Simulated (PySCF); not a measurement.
# BI at other levels of theory

What do other methods print for BI?

The runs use PySCF 2.14.0; each script names its method and basis.

6 further runs of the same task are left out: 1 for a known fault of the program, 5 that didn't finish.

## (1) The system as given

BI: 2 atoms, charge 0, spin multiplicity 1.

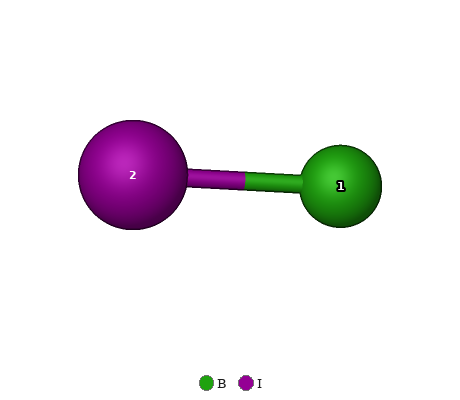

As it starts; boron green, iodine purple; atoms are numbered from 1 in the order of the file.

## (2) The base run

input.py

```python
from pyscf import gto, scf, mp

mol = gto.M(
    atom='B 0 0 0; I 0 0 2.231',
    basis='sbkjc',
    ecp={'B': 'sbkjc', 'I': 'sbkjc'},
    charge=0,
    spin=0,
    symmetry=True,
    verbose=4,
)
mf = scf.RHF(mol)
mf.kernel()
mp.MP2(mf).kernel()
mf.dip_moment()
print('orbital energies (hartree):', mf.mo_energy[..., max(0, mol.nelec[1]-3):mol.nelec[0]+3].round(4))
```

Command:

```sh
$ python input.py
```

Log, shortened:

```text
[lines on the frontier levels of each cycle are left out]
PySCF version 2.14.0

[INPUT] verbose = 4
[INPUT] num. atoms = 2
[INPUT] num. electrons = 10
[INPUT] charge = 0
[INPUT] spin (= nelec alpha-beta = 2S) = 0
[INPUT] symmetry True subgroup None
[INPUT] Mole.unit = angstrom
[INPUT] Symbol           X                Y                Z      unit          X                Y                Z       unit  Magmom
[INPUT]  1 B      0.000000000000   0.000000000000   0.000000000000 AA    0.000000000000   0.000000000000   0.000000000000 Bohr   0.0
[INPUT]  2 I      0.000000000000   0.000000000000   2.231000000000 AA    0.000000000000   0.000000000000   4.215978983905 Bohr   0.0

nuclear repulsion = 4.98104949767817
point group symmetry = Coov
symmetry origin: [0.         0.         3.85253252]
symmetry axis x: [1. 0. 0.]
symmetry axis y: [0. 1. 0.]
symmetry axis z: [0. 0. 1.]
num. orbitals of irrep A1 = 8
num. orbitals of irrep E1x = 4
num. orbitals of irrep E1y = 4
number of shells = 8
number of NR pGTOs = 36
number of NR cGTOs = 16
basis = sbkjc
ecp = {'B': 'sbkjc', 'I': 'sbkjc'}

******** <class 'pyscf.scf.hf_symm.SymAdaptedRHF'> ********
method = SymAdaptedRHF
initial guess = minao
damping factor = 0
level_shift factor = 0
DIIS = <class 'pyscf.scf.diis.CDIIS'>
diis_start_cycle = 1
diis_space = 8
diis_damp = 0
SCF conv_tol = 1e-09
SCF conv_tol_grad = None
SCF max_cycles = 50
direct_scf = True
direct_scf_tol = 1e-13
Freeze 0 electrons in irreps []
    10 free electrons in irreps A1 E1x E1y
Set gradient conv threshold to 3.16228e-05
Initial guess from minao.
init E= -13.2211603120788
cycle= 1 E= -13.7648116486069  delta_E= -0.544  |g|= 0.241  |ddm|= 2.57
cycle= 2 E= -13.8045089710423  delta_E= -0.0397  |g|= 0.121  |ddm|= 0.898
cycle= 3 E= -13.811830307485  delta_E= -0.00732  |g|= 0.0186  |ddm|= 0.216
cycle= 4 E= -13.8122588865114  delta_E= -0.000429  |g|= 0.00439  |ddm|= 0.0872
cycle= 5 E= -13.8122942798762  delta_E= -3.54e-05  |g|= 0.0019  |ddm|= 0.0207
cycle= 6 E= -13.8123016099232  delta_E= -7.33e-06  |g|= 0.000213  |ddm|= 0.0134
cycle= 7 E= -13.8123016617294  delta_E= -5.18e-08  |g|= 1.4e-05  |ddm|= 0.000795
cycle= 8 E= -13.8123016618898  delta_E= -1.6e-10  |g|= 1.4e-06  |ddm|= 4.69e-05
Extra cycle  E= -13.8123016618918  delta_E= -2.02e-12  |g|= 5.09e-07  |ddm|= 3.97e-06
converged SCF energy = -13.8123016618918

******** <class 'pyscf.mp.mp2.RMP2'> ********
nocc = 5, nmo = 16
E(RMP2) = -13.872683361944  E_corr = -0.0603817000522245
E(SCS-RMP2) = -13.8757658722367  E_corr = -0.0634642103449247
E_corr(same-spin) = -0.0103774958281669
E_corr(oppo-spin) = -0.0500042042240576
Dipole moment(X, Y, Z, Debye):  0.00000,  0.00000, -0.39507
orbital energies (hartree): [-0.3986 -0.3986 -0.3648  0.0253  0.0253  0.1085]
```

It took 1.1 s on 1 thread, shared host.

It gives: E(SCF) = -13.812302 Eh, 8 cycles, E(MP2) − E(SCF) = -0.06038 Eh, μ = 0.40 D (of the SCF density).

The bond length is a typed value, not an optimised one.

## (3) Pbe0 (RKS)

Variant 1 changes functional: none (Hartree–Fock) → pbe0; SCF type: RHF → RKS; step after the SCF: mp2 → analyze.

Changes to input.py since step 2:

```diff
@@ -1,2 +1,2 @@
-from pyscf import gto, scf, mp
+from pyscf import gto, dft
 
@@ -11,5 +11,5 @@
 )
-mf = scf.RHF(mol)
+mf = dft.RKS(mol, xc='pbe0')
 mf.kernel()
-mp.MP2(mf).kernel()
+mf.mulliken_pop()
 mf.dip_moment()
```

Command:

```sh
$ python input.py
```

Log, shortened:

```text
[lines on the frontier levels of each cycle are left out]
[... 28 set-up lines left out, the same as in an earlier log ...]
******** <class 'pyscf.dft.rks_symm.SymAdaptedRKS'> ********
method = SymAdaptedRKS
[... 12 set-up lines left out, the same as in an earlier log ...]
XC library pyscf.dft.libxc version 7.0.0
    S. Lehtola, C. Steigemann, M. J.T. Oliveira, and M. A.L. Marques.,  SoftwareX 7, 1–5 (2018)
XC functionals = pbe0
    C. Adamo and V. Barone.,  J. Chem. Phys. 110, 6158 (1999)
    M. Ernzerhof and G. E. Scuseria.,  J. Chem. Phys. 110, 5029 (1999)
radial grids:
    Treutler-Ahlrichs [JCP 102, 346 (1995); DOI:10.1063/1.469408] (M4) radial grids
[... 1 set-up line left out, the same as in an earlier log ...]
becke partition: Becke, JCP 88, 2547 (1988); DOI:10.1063/1.454033
pruning grids: <function nwchem_prune>
grids dens level: 3
symmetrized grids: True
atomic radii adjust function: <function treutler_atomic_radii_adjust>
small_rho_cutoff = 0
[... 4 set-up lines left out, the same as in an earlier log ...]
tot grids = 36008
init E= -13.7158142694264
cycle= 1 E= -14.1085829514426  delta_E= -0.393  |g|= 0.21  |ddm|= 2.69
cycle= 2 E= -14.1165993851952  delta_E= -0.00802  |g|= 0.207  |ddm|= 0.857
cycle= 3 E= -14.1343666649376  delta_E= -0.0178  |g|= 0.0833  |ddm|= 0.499
cycle= 4 E= -14.1383673992154  delta_E= -0.004  |g|= 0.00618  |ddm|=  0.2
cycle= 5 E= -14.1383898280108  delta_E= -2.24e-05  |g|= 0.000526  |ddm|= 0.0139
cycle= 6 E= -14.1383899919922  delta_E= -1.64e-07  |g|= 3.91e-05  |ddm|= 0.00133
cycle= 7 E= -14.138389992985  delta_E= -9.93e-10  |g|= 6.7e-06  |ddm|= 0.000114
Extra cycle  E= -14.1383899929454  delta_E= 3.96e-11  |g|= 1.07e-05  |ddm|= 4.21e-05
converged SCF energy = -14.1383899929454
 ** Mulliken pop  **
pop of  0 B 2s            1.43038
pop of  0 B 3s            0.65665
pop of  0 B 2px           0.11562
pop of  0 B 2py           0.11562
pop of  0 B 2pz           0.60441
pop of  0 B 3px           0.05239
pop of  0 B 3py           0.05239
pop of  0 B 3pz          -0.00925
pop of  1 I 5s            1.70333
pop of  1 I 6s            0.27791
pop of  1 I 5px           1.40232
pop of  1 I 5py           1.40232
pop of  1 I 5pz           1.22298
pop of  1 I 6px           0.42967
pop of  1 I 6py           0.42967
pop of  1 I 6pz           0.11359
 ** Mulliken atomic charges  **
charge of    0B =     -0.01821
charge of    1I =      0.01821
Dipole moment(X, Y, Z, Debye):  0.00000,  0.00000,  0.19789
orbital energies (hartree): [-0.3167 -0.3167 -0.2778 -0.0954 -0.0954 -0.0004]
```

It took 1.2 s on 1 thread, shared host.

Result: E(SCF) = -14.138390 Eh, 7 cycles, μ = 0.20 D (reversed against the base).

## (4) Frequency run

Variant 2 changes step after the SCF: mp2 → frequency.

Changes to input.py since step 2:

```diff
@@ -1,2 +1,3 @@
-from pyscf import gto, scf, mp
+from pyscf import gto, scf
+from pyscf.hessian import thermo
 
@@ -13,3 +14,4 @@
 mf.kernel()
-mp.MP2(mf).kernel()
+hess = mf.Hessian().kernel()
+print('wavenumber (cm^-1) =', thermo.harmonic_analysis(mol, hess)['freq_wavenumber'].round(1))
 mf.dip_moment()
```

Command:

```sh
$ python input.py
```

Log, shortened:

```text
[lines on the frontier levels of each cycle are left out]
[... 46 set-up lines left out, the same as in an earlier log ...]
init E= -13.2211603120788
cycle= 1 E= -13.7648116486069  delta_E= -0.544  |g|= 0.241  |ddm|= 2.57
cycle= 2 E= -13.8045089710423  delta_E= -0.0397  |g|= 0.121  |ddm|= 0.898
cycle= 3 E= -13.811830307485  delta_E= -0.00732  |g|= 0.0186  |ddm|= 0.216
cycle= 4 E= -13.8122588865114  delta_E= -0.000429  |g|= 0.00439  |ddm|= 0.0872
cycle= 5 E= -13.8122942798762  delta_E= -3.54e-05  |g|= 0.0019  |ddm|= 0.0207
cycle= 6 E= -13.8123016099232  delta_E= -7.33e-06  |g|= 0.000213  |ddm|= 0.0134
cycle= 7 E= -13.8123016617294  delta_E= -5.18e-08  |g|= 1.4e-05  |ddm|= 0.000795
cycle= 8 E= -13.8123016618898  delta_E= -1.6e-10  |g|= 1.4e-06  |ddm|= 4.69e-05
Extra cycle  E= -13.8123016618918  delta_E= -2.02e-12  |g|= 5.09e-07  |ddm|= 3.97e-06
converged SCF energy = -13.8123016618918
wavenumber (cm^-1) = [527.5]
Dipole moment(X, Y, Z, Debye):  0.00000,  0.00000, -0.39507
orbital energies (hartree): [-0.3986 -0.3986 -0.3648  0.0253  0.0253  0.1085]
```

Run time: 1.7 s. Hardware: 1 thread, shared host.

Result: E(SCF) = -13.812302 Eh (no change), 8 cycles, μ = 0.40 D, wavenumbers 528 cm⁻¹.

The bond length is a typed value, not an optimised one, so the wavenumber is not that of the minimum.

## (5) Wb97 (RKS)

Variant 3 changes functional: none (Hartree–Fock) → wb97; SCF type: RHF → RKS; step after the SCF: mp2 → analyze.

Changes to input.py since step 2:

```diff
@@ -1,2 +1,2 @@
-from pyscf import gto, scf, mp
+from pyscf import gto, dft
 
@@ -11,5 +11,5 @@
 )
-mf = scf.RHF(mol)
+mf = dft.RKS(mol, xc='wb97')
 mf.kernel()
-mp.MP2(mf).kernel()
+mf.mulliken_pop()
 mf.dip_moment()
```

Command:

```sh
$ python input.py
```

Log, shortened:

```text
[lines on the frontier levels of each cycle are left out]
[... 44 set-up lines left out, the same as in an earlier log ...]
XC functionals = wb97
    J.-D. Chai and M. Head-Gordon.,  J. Chem. Phys. 128, 084106 (2008)
[... 14 set-up lines left out, the same as in an earlier log ...]
init E= -13.5882478361572
cycle= 1 E= -14.0675085615143  delta_E= -0.479  |g|= 0.239  |ddm|= 2.46
cycle= 2 E= -14.0963444270116  delta_E= -0.0288  |g|= 0.181  |ddm|= 0.888
cycle= 3 E= -14.1120158777857  delta_E= -0.0157  |g|= 0.0129  |ddm|= 0.311
cycle= 4 E= -14.1121554647284  delta_E= -0.00014  |g|= 0.0021  |ddm|= 0.053
cycle= 5 E= -14.1121613743421  delta_E= -5.91e-06  |g|= 0.000723  |ddm|= 0.0106
cycle= 6 E= -14.1121624978723  delta_E= -1.12e-06  |g|= 0.000148  |ddm|= 0.00616
cycle= 7 E= -14.1121625337385  delta_E= -3.59e-08  |g|= 1.74e-05  |ddm|= 0.000779
cycle= 8 E= -14.1121625342112  delta_E= -4.73e-10  |g|= 1.95e-06  |ddm|= 8.41e-05
Extra cycle  E= -14.1121625342147  delta_E= -3.51e-12  |g|= 6.24e-07  |ddm|= 9.55e-06
converged SCF energy = -14.1121625342147
 ** Mulliken pop  **
pop of  0 B 2s            1.42724
pop of  0 B 3s            0.62386
pop of  0 B 2px           0.09266
pop of  0 B 2py           0.09266
pop of  0 B 2pz           0.63582
pop of  0 B 3px           0.04382
pop of  0 B 3py           0.04382
pop of  0 B 3pz           0.01882
pop of  1 I 5s            1.68576
pop of  1 I 6s            0.27078
pop of  1 I 5px           1.43059
pop of  1 I 5py           1.43059
pop of  1 I 5pz           1.22579
pop of  1 I 6px           0.43293
pop of  1 I 6py           0.43293
pop of  1 I 6pz           0.11193
 ** Mulliken atomic charges  **
charge of    0B =      0.02128
charge of    1I =     -0.02128
Dipole moment(X, Y, Z, Debye):  0.00000,  0.00000, -0.12224
orbital energies (hartree): [-0.4036 -0.4036 -0.3664 -0.0137 -0.0137  0.0768]
```

It took 1.2 s on 1 thread, shared host.

Result: E(SCF) = -14.112163 Eh, 8 cycles, μ = 0.12 D.

## (6) ROHF

Variant 4 changes SCF type: RHF → ROHF.

Changes to input.py since step 2:

```diff
@@ -11,3 +11,3 @@
 )
-mf = scf.RHF(mol)
+mf = scf.ROHF(mol)
 mf.kernel()
```

Command:

```sh
$ python input.py
```

Log, shortened:

```text
[lines on the frontier levels of each cycle are left out]
[... 28 set-up lines left out, the same as in an earlier log ...]
******** <class 'pyscf.scf.hf_symm.SymAdaptedROHF'> ********
method = SymAdaptedROHF
[... 12 set-up lines left out, the same as in an earlier log ...]
num. doubly occ = 5  num. singly occ = 0
[... 3 set-up lines left out, the same as in an earlier log ...]
init E= -13.2211603120788
cycle= 1 E= -13.7648116486069  delta_E= -0.544  |g|= 0.241  |ddm|= 1.82
cycle= 2 E= -13.8045089710423  delta_E= -0.0397  |g|= 0.121  |ddm|= 0.635
cycle= 3 E= -13.811830307485  delta_E= -0.00732  |g|= 0.0186  |ddm|= 0.153
cycle= 4 E= -13.8122588865114  delta_E= -0.000429  |g|= 0.00439  |ddm|= 0.0616
cycle= 5 E= -13.8122942798762  delta_E= -3.54e-05  |g|= 0.0019  |ddm|= 0.0146
cycle= 6 E= -13.8123016099232  delta_E= -7.33e-06  |g|= 0.000213  |ddm|= 0.0095
cycle= 7 E= -13.8123016617294  delta_E= -5.18e-08  |g|= 1.4e-05  |ddm|= 0.000562
cycle= 8 E= -13.8123016618898  delta_E= -1.6e-10  |g|= 1.4e-06  |ddm|= 3.32e-05
Extra cycle  E= -13.8123016618918  delta_E= -2.02e-12  |g|= 5.09e-07  |ddm|= 2.81e-06
converged SCF energy = -13.8123016618918

WARN: RMP2 method does not support ROHF method. ROHF object is converted to UHF object and UMP2 method is called.

******** <class 'pyscf.mp.ump2.UMP2'> ********
nocc = (np.int64(5), np.int64(5)), nmo = (16, 16)
E(UMP2) = -13.872683361944  E_corr = -0.0603817000522243
E(SCS-UMP2) = -13.8757658722367  E_corr = -0.0634642103449246
E_corr(same-spin) = -0.0103774958281669
E_corr(oppo-spin) = -0.0500042042240575
Dipole moment(X, Y, Z, Debye):  0.00000,  0.00000, -0.39507
orbital energies (hartree): [-0.3986 -0.3986 -0.3648  0.0253  0.0253  0.1085]
```

It took 1.1 s on 1 thread, shared host.

This run: E(SCF) = -13.812302 Eh (no change), 8 cycles, E(MP2) − E(SCF) = -0.06038 Eh, μ = 0.40 D (of the SCF density).

## (7) All runs together

```tsv
run	E(SCF) (hartree)	from base (eV)	cycles	gap (eV)	SCF dipole (D)	after the SCF
base	-13.812302	0	8	10.62	0.40	MP2 correlation -1.643 eV
pbe0 (RKS)	-14.138390	not comparable	7	4.96	0.20	n/a
frequency run	-13.812302	0.0000	8	10.62	0.40	highest mode 528 cm⁻¹
wb97 (RKS)	-14.112163	not comparable	8	9.60	0.12	n/a
ROHF	-13.812302	0.0000	8	n/a	0.40	MP2 correlation -1.643 eV
```

Wall time on 1 thread, shared host, start-up included: base 1.1 s; pbe0 (RKS) 1.2 s; frequency run 1.7 s; wb97 (RKS) 1.2 s; ROHF 1.1 s.

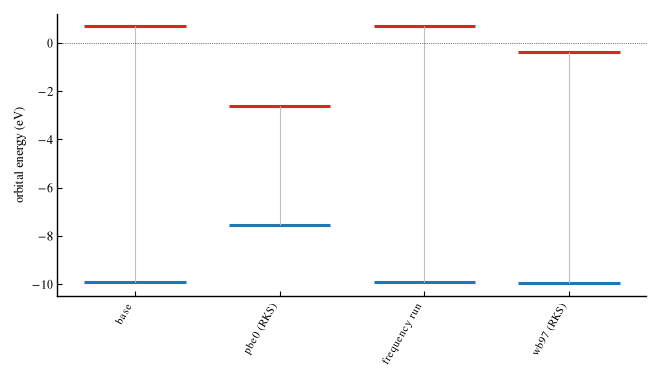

Highest filled (blue) and lowest empty (red) level of each run.

In words: With ROHF the SCF ends at the base energy. A lower total energy from another functional means nothing by itself.
